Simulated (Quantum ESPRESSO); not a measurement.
# The K absorption edge of K: what the core hole does

K, cubic, space group Im3̄m (No. 229); a = 5.225 Å. Quantum ESPRESSO's XSpectra gave the spectrum, with PBEsol and dipole transitions into the empty bands. The lines are broadened by a Lorentzian of 0.4 eV half width that widens to 1.75 eV at 25 eV.

Both curves are for the same site and scaled to the same mean over the first 20 eV, so a change of the whole doesn't show. Each counts energy from its own Fermi level.

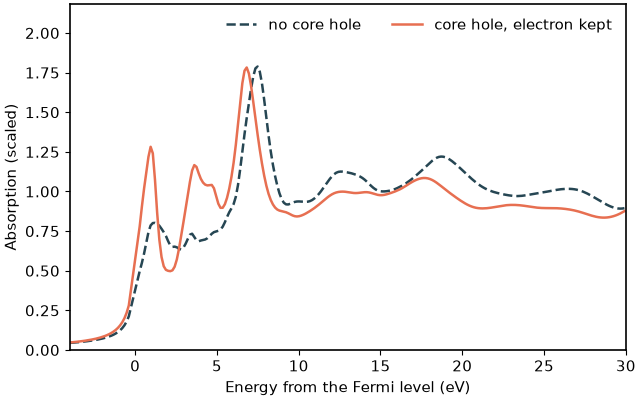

With the hole, the first 6 eV of the scaled curve hold 27 % more weight than without it. Point by point the curves differ by up to 28 % of the greatest height. A core hole attracts the excited electron and pulls the empty states of its atom down. A strong maximum moves from 7.5 to 6.8 eV. The holes repeat every 7.4 Å, close enough that they may still act on each other.

Unless a measurement is named, the values are calculated.

What the underlying runs cost (PBEsol, K, cutoff 45 Ry), all on 4 MPI ranks of Arm Neoverse V2, shared host:

| program | run | atoms | k-mesh | core hole | wall time |
| --- | --- | --- | --- | --- | --- |
| Quantum ESPRESSO's pw.x | SCF | 1 | 7×7×7 | – | 3 s |
| Quantum ESPRESSO's xspectra.x | absorption spectrum | 1 | 8×8×8 | – | 48 s |
| Quantum ESPRESSO's pw.x | SCF | 4 | 5×5×5 | XCH | 17 s |
| Quantum ESPRESSO's xspectra.x | absorption spectrum | 4 | 6×6×6 | XCH | 2.8 min |

Each time is that of one step. Some steps read the files of earlier runs, which need not all be listed here.

[This study's Quantum ESPRESSO runs used version 7.5.]
